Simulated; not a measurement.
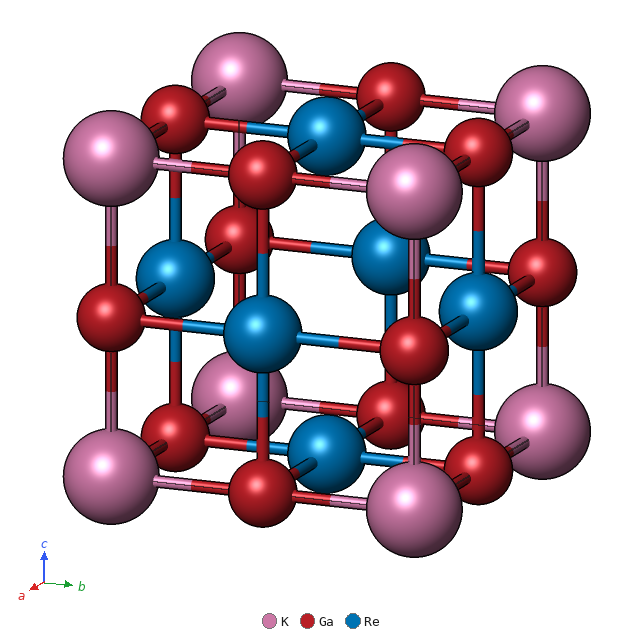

Ball-and-stick model, viewed slightly off an axis. Lines trace the edges of the conventional unit cell. Cell: a = 5.07 Å, b = 5.07 Å, c = 5.07 Å, α = 90.00°, β = 90.00°, γ = 90.00°.

The starting point was a structure type filled with these elements by a generator (whether the compound takes this form wasn't checked). Earlier steps of the study may have refined or changed the cell and positions. A calculation with the program used it as input.

Q: Describe the crystal.

A: Its composition is KGa₃Re₃. Space group Pm-3m (No. 221), lattice primitive cubic. There are 7 atoms in the cell: 1 K, 3 Ga, 3 Re. The neighbours of K are six Ga in an octahedral arrangement at about 2.5 Å. Each Ga atom is coordinated by four Re and two K in an octahedral arrangement (about 2.5 Å to Re, 2.5 Å to K). Each Re atom is coordinated by four Ga in a square planar arrangement at about 2.5 Å. The bonds build a three-dimensional framework.

Setup: DFT PBE, scalar-relativistic, plane waves, PAW; a plane-wave cutoff of 420 eV, Brillouin-zone sampling on an 8×8×8 mesh, Gaussian smearing of 0.1 eV, no spin polarisation.

Q: How large a gap does the method give, if there is one?

A: A metal: bands cross the Fermi level.

Q: What are the atomic charges by Bader's partition?

A: K +0.48 e; Ga +0.01 e; Re -0.17 e.

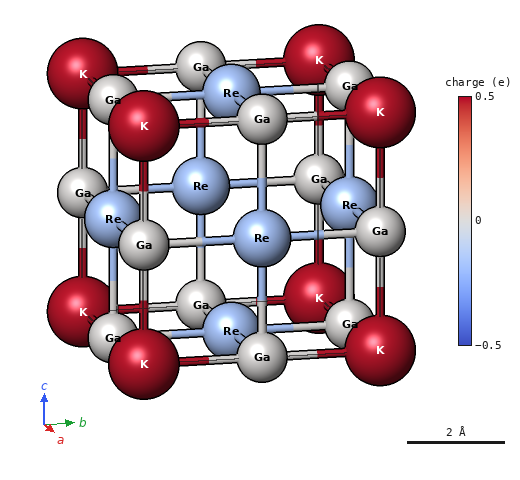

The atoms coloured by those charges. The run's cell of 7 atoms is drawn.

Q: Are forces and stress small enough to call this relaxed?

A: Yes. All forces vanish to within 0.01 eV/Å. The pressure is 0.0 GPa, close to zero.

Cost: the PBE single point behind this (7 atoms in its input) took 78 s on one thread of Intel Xeon 6975P-C (Granite Rapids), with a peak memory of 0.7 GiB. Command: `dft run input.yaml --threads 1 --pin off --max-ram 2048MiB --backend cpu --events-out ev --progress --plain --runs-dir out`. The host was shared, so the time is rough. The program was a development build.
